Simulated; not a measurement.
**Angle-resolved view of the (001) face of hcp Cd (6-atom slab)**

Wanted: the bands by layer, the work function or ionisation potential, and valence spectra of the (001) face of hcp Cd (6-atom slab). Spin–orbit coupling is left out of the bands unless a step names it.

Method: DFT, PBEsol, plane-wave PAW, default files, scalar-relativistic.

## (1) The starting structure

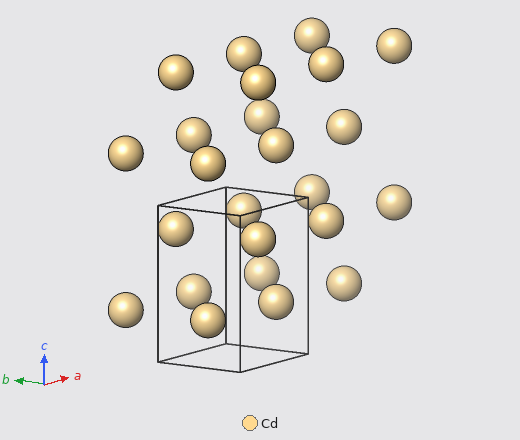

Start, viewed from a free direction; cadmium orange. 3×2×2 cells are drawn.

## (2) The crystal that the slab is cut from

The crystal itself, as given and without relaxation, is the reference for what the surface changes.

input.yaml

```yaml
crystal:
  lattice:
    - [2.97887, 0.0, 0.0]
    - [-1.489435, 2.5797770946, 0.0]
    - [0.0, 0.0, 5.61765]
  atoms:
    - { symbol: Cd, position: [0.6666666667, 0.3333333333, 0.75] }
    - { symbol: Cd, position: [0.3333333333, 0.6666666667, 0.25] }
kpoints:
  mp_grid: { grid: [12, 12, 4] }
scf:
  occupations: { method: fermi_dirac, width: 0.05 }
  n_extra_bands: 4
hamiltonian:
  xc: pbesol
  pseudopotentials: { kind: paw }
output:
  forces: true
  stress: true
```

Started as:

```
$ dft run input.yaml --threads 4 --pin off --max-ram 12288MiB --backend cpu --events-out ev --progress --plain --runs-dir out
```

Numbers of over 12 decimals in the logs are rounded to 6 here.

The program printed:

```text
scf.n_extra_bands = 4 over 20 filled bands (N_el = 40.0): the run solves 24 bands
Engine: dft, aarch64-unknown-linux-gnu
Pseudopotentials: kind: paw
Pseudopotential: Cd, paw, valence charge 20, recommended cutoff 420 eV (normal), Cd.paw
Functional definition: PBEsol
  exchange = pbesol_x
  correlation = pbesol_c
Crystal: 2 atoms, lattice volume = 43.171 Å³
Basis set: ecut = 420 eV, 835 PW (Γ), exchange–correlation on 40×40×80 points (8 copies of the dense FFT grid, shifted against one another)
Bands: 24, of which v1, the nominal top of the filled ones, is band 20 counted from 1 (19 counted from 0)
Symmetry: 24 space group operations
Space group: P63/mmc (ITA 194), of the structure as read, at distance tolerance 3.5e-5 Å
k-points: 57 of 576
Non-local potential: Cd, projectors of the file, l = 0: 3, l = 1: 2, l = 2: 2, l = 3: 1
PAW form: soft (Blöchl's): semilocal exchange-correlation on the pseudo side does not see the compensation charge
PAW frozen core: Cd, regenerated for the run's functional, and the local potential with it (the file was generated under x = pbe(κ = 0.804, μ = 0.219515), c = pbe(β = 0.066725))
PAW one-centre angular grid: Cd, 590 points (default); XC on 64 Gauss nodes
Initial density: superposition of atomic densities (neutral atoms: chi_scale 0, normalization atom), corrected by the library's trained network
Initial wavefunctions: pseudopotential atomic-orbital guess
Functional: x = pbesol(κ = 0.804, μ = 0.123457), c = pbesol(β = 0.046)
SCF iter   1: F=—  HF=-16368.127359 eV  |F-HF|=—  |Δ(HF+E_count)|=         —  Δρ=5.92e-3  dr2=1.32e-2  ethr=1.77e-3  ⟨swp⟩=5.8  Hψ=5299  notcnv=0
preconditioner: auto → Resta (q_TF=auto, 2.694 Å⁻¹)  ε∞=5.4  [insulator: Δε(μ)=0.153 eV  Ē_g=13.140 eV  σ=0.050 eV  W_gap=0.64  n_scr=22 (ndim 8)  ℏωp=27.7 eV  f_vac=0.000  D(μ)=0.34/eV (n_scr^D=2)  ε∞_Penn≈5.4]
SCF iter   2: F=—  HF=-16368.123575 eV  |F-HF|=—  |Δ(HF+E_count)|=   3.78e-3  Δρ=1.33e-3  dr2=8.12e-4  ethr=3.29e-5  ⟨swp⟩=2.4  Hψ=2729  notcnv=0
SCF iter   3: F=—  HF=-16368.123298 eV  |F-HF|=—  |Δ(HF+E_count)|=   2.76e-4  Δρ=5.54e-4  dr2=1.02e-4  ethr=2.03e-6  ⟨swp⟩=2.1  Hψ=1798  notcnv=0
SCF iter   4: F=—  HF=-16368.123266 eV  |F-HF|=—  |Δ(HF+E_count)|=   3.29e-5  Δρ=8.47e-5  dr2=2.35e-6  ethr=2.55e-7  ⟨swp⟩=2.1  Hψ=2073  notcnv=0
SCF iter   5: F=—  HF=-16368.123283 eV  |F-HF|=—  |Δ(HF+E_count)|=   1.76e-5  Δρ=1.59e-5  dr2=9.43e-8  ethr=5.88e-9  ⟨swp⟩=2.2  Hψ=2163  notcnv=0
SCF iter   6: F=-16368.123283 eV  HF=-16368.123283 eV  |F-HF|=4.18e-11  |Δ(HF+E_count)|=   1.25e-8  Δρ=1.34e-6  dr2=6.08e-10  ethr=2.36e-10  ⟨swp⟩=2.1  Hψ=4634  notcnv=0
SCF 1 converged in 6 iterations: F = -16368.123283 eV  dr2 = 6.08e-10
  greatest PAW one-centre occupation: 1.000 electrons in one spin orbital (limit 2), on the Cd atom at site 1 (counted from 0), in its partial waves of l = 0
SCF converged after 6 iterations
Free energy (F): -16368.123283 eV
Harris-Foulkes:  -16368.123283 eV  (|F-HF|=4.18e-11)
Internal energy: -16368.120178 eV  (E = F + TS)
E sigma→0 (E₀):  -16368.121731 eV
Entropy (-TS):   -0.003105 eV (-1.553 meV/atom)
Fermi energy:    14.685990 eV
--- Per-component energies (eV) ---
  E_band       = -792.956590
  E_kinetic    = 1009.469130
  E_local      = -5879.996344  (includes V_loc(G=0)·N_el)
  E_nonlocal   = 70.341620
  E_hartree    = 2762.808459
  E_xc         = -351.700245
  E_vxc        = -443.133315  (∫ρ·V_xc dr)
  E_paw        = -8025.094336  (= ΣΔE_a)
  E_vpaw       = -1075.253724  (= ΣTr[D̂ρ^β])
  E_aug_tail   = 0.000027  (compensation charges beyond the density's cutoff)
  E_ewald      = -5954.632409
  E_core_change = 0.683919  (= ΣΔE_core)
  E_smearing   = -0.003105  (= −TS)
  E_closure    = 0.000000  (closes the sum)
  Σ components = -16368.123283   (vs F -16368.123283, Δ=0.00e0)
--- Forces (eV/Å), atoms counted from 1 ---
  atom   1  Cd    -0.00000000    -0.00000000    -0.00000000
  atom   2  Cd    -0.00000000     0.00000000     0.00000000
  max |Σ_I F_I| component: 1.85e-17 eV/Å
--- Stress (GPa, compression-positive) ---
       -1.650387       0.000000       0.000000
       -0.000000      -1.650387       0.000000
        0.000000       0.000000      -1.108336
  P = ⅓ Tr σ = -1.4697 GPa (-14.697 kbar)
```

Run time: 1.2 s. Hardware: 4 threads of Arm Neoverse V2, shared host; peak memory 0.33 GiB.

The column dr2 measures how far the density is from self-consistency, as an energy; F and HF (Harris–Foulkes) agree once it is small.

Numbers from this step:

| Quantity | Value |
| --- | --- |
| free energy | -16368.1233 eV |
| energy at zero smearing | -16368.1217 eV |
| smearing term TS | 0.003105 eV |
| Fermi energy | 14.69 eV |
| symmetry operations | 24 |
| pressure | -1.470 GPa |

The run ends at a pressure of -1.47 GPa.

## (3) Relaxing the atoms

System of this step: Cd. The cell holds 6 atoms: 6 Cd. Its edges and angles: a = 2.979 Å, b = 2.979 Å, c = 28.044 Å, α = 90.0°, β = 90.0°, γ = 120.0°. It derives from Cd. How the cell was made: stoichiometric; both faces alike. Regions: L1, 1 atom (1 Cd); L2, 1 atom (1 Cd); L3, 1 atom (1 Cd); rest, 3 atoms (3 Cd). Vacuum lies along c.

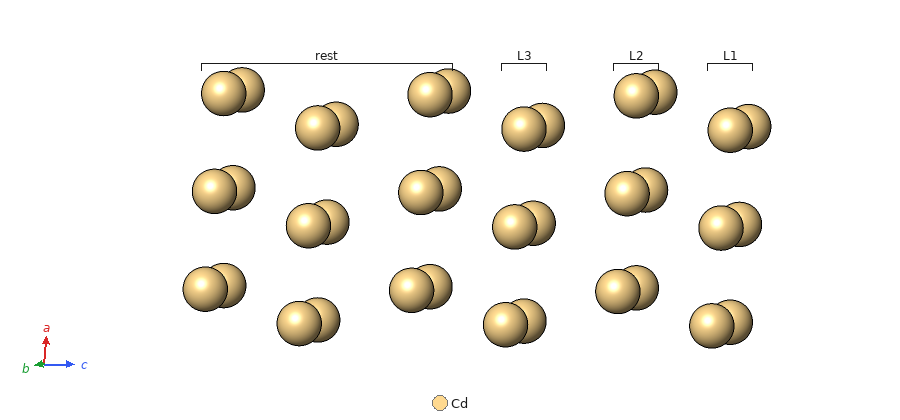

The cell of this step (cadmium orange). 3×2×1 cells are drawn.

The cut or typed positions aren't at rest, and spectra shift with geometry, so the relaxation comes first. 2 atoms are held to stand for the bulk.

input.yaml

```yaml
crystal:
  lattice:
    - [2.97887, 0.0, 0.0]
    - [-1.489435, 2.5797770946, 0.0]
    - [0.0, 0.0, 28.044125]
  atoms:
    - { symbol: Cd, position: [0.333333333, 0.666666667, 0.750393353] }
    - { symbol: Cd, position: [0.666666667, 0.333333333, 0.650236012] }
    - { symbol: Cd, position: [0.333333333, 0.666666667, 0.550078671] }
    - { symbol: Cd, position: [0.666666667, 0.333333333, 0.449921329] }
    - { symbol: Cd, position: [0.333333333, 0.666666667, 0.349763988] }
    - { symbol: Cd, position: [0.666666667, 0.333333333, 0.249606647] }
kpoints:
  mp_grid: { grid: [12, 12, 1] }
scf:
  occupations: { method: fermi_dirac, width: 0.05 }
  n_extra_bands: 8
hamiltonian:
  xc: pbesol
  pseudopotentials: { kind: paw }
output:
  forces: true
  write_potential: true
  volumetric_format: []
relax:
  f_tol: 0.03
  max_steps: 45
  constraints: [{ sites: [2, 3] }]
```

The program printed:

```text
[...]
Crystal: 6 atoms, lattice volume = 215.514 Å³
Basis set: ecut = 420 eV, 4077 PW (Γ), exchange–correlation on 40×40×384 points (8 copies of the dense FFT grid, shifted against one another)
Bands: 68, of which v1, the nominal top of the filled ones, is band 60 counted from 1 (59 counted from 0)
Symmetry: 12 space group operations
[...]
k-points: 19 of 144
[...]
SCF iter   1: F=—  HF=-49104.051102 eV  |F-HF|=—  |Δ(HF+E_count)|=         —  Δρ=4.26e-3  dr2=1.24e-1  ethr=1.77e-3  ⟨swp⟩=7.7  Hψ=4938  notcnv=0  defer=5
[...]
SCF iter   6: F=-49104.031254 eV  HF=-49104.031254 eV  |F-HF|=3.35e-8  |Δ(HF+E_count)|=   2.16e-7  Δρ=1.10e-5  dr2=2.02e-7  ethr=1.54e-9  ⟨swp⟩=8.0  Hψ=10209  notcnv=0
SCF 1 converged in 6 iterations: F = -49104.031254 eV  dr2 = 2.02e-7
[...]
relax step   1: F+E_penalty+E_count = -49104.03125395 eV  Δ(F+E_penalty+E_count) = +0.000e0 eV  max|allowed force component| = 5.467e-2 eV/Å  Δτ_max = 0.0000 Å  (6 SCF iters, dr2 threshold 2.25e-5 eV, accepted)
[...]
iter 1 solved again at ethr=5.45e-6 eV; its pass at ethr=3.10e-3 eV (dr2=6.54e-3 eV) is discarded
[...]
SCF iter   6: F=-49104.037682 eV  HF=-49104.037682 eV  |F-HF|=3.66e-8  |Δ(HF+E_count)|=   6.31e-7  Δρ=5.95e-6  dr2=7.91e-8  ethr=8.33e-11  ⟨swp⟩=10.1  Hψ=9235  notcnv=0
SCF 2 converged in 6 iterations: F = -49104.037682 eV  dr2 = 7.91e-8
relax step   2: F+E_penalty+E_count = -49104.03768235 eV  Δ(F+E_penalty+E_count) = -6.428e-3 eV  max|allowed force component| = 9.709e-3 eV/Å  Δτ_max = 0.0989 Å  (6 SCF iters, accepted)
NSCF: frozen V_eff on 19 k-points
the band table was solved once a step of the walk had ended and its energy, with any forces and stress, was formed, with the checks that follow a solve (6080 applications of the Hamiltonian). They found nothing against the state; the energy, forces and stress were not computed again (output.eigenvalues in the input reference)
WARN: The output density's exchange-correlation potential varies sharply where the density is thin. Do not read a vacuum level from v_tot or v_xc, or from such a field of the output density. On a cell that repeats whose density bears no net charge and no dipole along the vacuum's axis use v_es (v_loc + v_h of the components); under efield.dipole_correction with no amplitude use v_es + v_field, which holds any externa [...]
SCF converged after 6 iterations
Free energy (F): -49104.037682 eV
[...]
Internal energy: -49104.026542 eV  (E = F + TS)
E sigma→0 (E₀):  -49104.032112 eV
Entropy (-TS):   -0.011140 eV (-1.857 meV/atom)
Fermi energy:    7.268347 eV
[...]
--- Forces (eV/Å), atoms counted from 1 ---
  atom   1  Cd     0.00000000     0.00000000    -0.00283181
  atom   2  Cd     0.00000000    -0.00000000    -0.00970902
  atom   3  Cd     0.00000000     0.00000000    -0.04670062
  atom   4  Cd     0.00000000    -0.00000000     0.04670062
  atom   5  Cd    -0.00000000     0.00000000     0.00970902
  atom   6  Cd     0.00000000    -0.00000000     0.00283181
  max |Σ_I F_I| component: 3.70e-17 eV/Å
--- Band table (eV; the first three rows and the last of 19) ---
  k-point 0: bands = [... 56 lower, -0.5014, 0.4619, 1.7492, 3.2366, 4.7784, 6.6440, 8.5842, 10.2266, ... 4 higher]
  k-point 1: bands = [... 56 lower, -0.2995, 0.6538, 1.9272, 3.3757, 5.0205, 6.8301, 8.7504, 10.3830, ... 4 higher]
  k-point 2: bands = [... 56 lower, 0.2358, 1.1862, 2.4329, 3.7932, 5.7081, 7.3817, 9.2424, 10.8472, ... 4 higher]
  k-point 18: bands = [... 56 lower, 7.5057, 7.5057, 7.5833, 8.0058, 8.1800, 8.1800, 8.7162, 9.0571, ... 4 higher]
--- Relaxed structure (2 steps of the walk, 2 accepted, 0 SCFs on fresh bases) ---
  F+E_penalty+E_count = -49104.03768235 eV   max|allowed force component| = 9.709e-3 eV/Å
  atoms:
    - { symbol: Cd, position: [0.333333, 0.666667, 0.746866] }
    - { symbol: Cd, position: [0.666667, 0.333333, 0.648378] }
    - { symbol: Cd, position: [0.333333, 0.666667, 0.550078671] }
    - { symbol: Cd, position: [0.666667, 0.333333, 0.449921329] }
    - { symbol: Cd, position: [0.333333, 0.666667, 0.351622] }
    - { symbol: Cd, position: [0.666667, 0.333333, 0.253134] }
```

Run time: 5.9 s. Hardware: 4 threads; peak memory 0.68 GiB.

Relaxation path:

```
step  energy less that of the first step (eV)  largest force component (eV/Å)
   1                                   0.0000                          0.0547
   2                                  -0.0064                          0.0097
```

The run keeps the 12 symmetry operations that it works with, so distortions that break them were not tested.

The atoms that moved most (Å):

```
atom     dx     dy      dz  length
 Cd1  0.000  0.000  -0.099   0.099
 Cd6  0.000  0.000   0.099   0.099
 Cd2  0.000  0.000  -0.052   0.052
 Cd5  0.000  0.000   0.052   0.052
```

Numbers from this step:

| Quantity | Value |
| --- | --- |
| free energy | -49104.0377 eV |
| energy at zero smearing | -49104.0321 eV |
| smearing term TS | 0.01114 eV |
| Fermi energy | 7.268 eV |
| symmetry operations | 12 |
| work function, upper face | 3.887 eV |
| work function, lower face | 3.887 eV |

The relaxation ends 1.1 meV an atom lower, with a largest force component of 0.0097 eV/Å on the free atoms.

[end of part 1 of 2]

[Logs are printed without paths, hosts, clocks, repeated set-up lines and the standing remarks that a program may print on its own settings, such as how far it seeks lower states.]

[Hosts, paths, dates, database ids (printed as entryN), source tags and the programs' standing remarks are cut or masked in the printed files.]

[Maps of the electrostatic potential energy from the program leave out the sawtooth potential of an applied field or a dipole correction, so their vacuum need not be flat; work functions include it.]
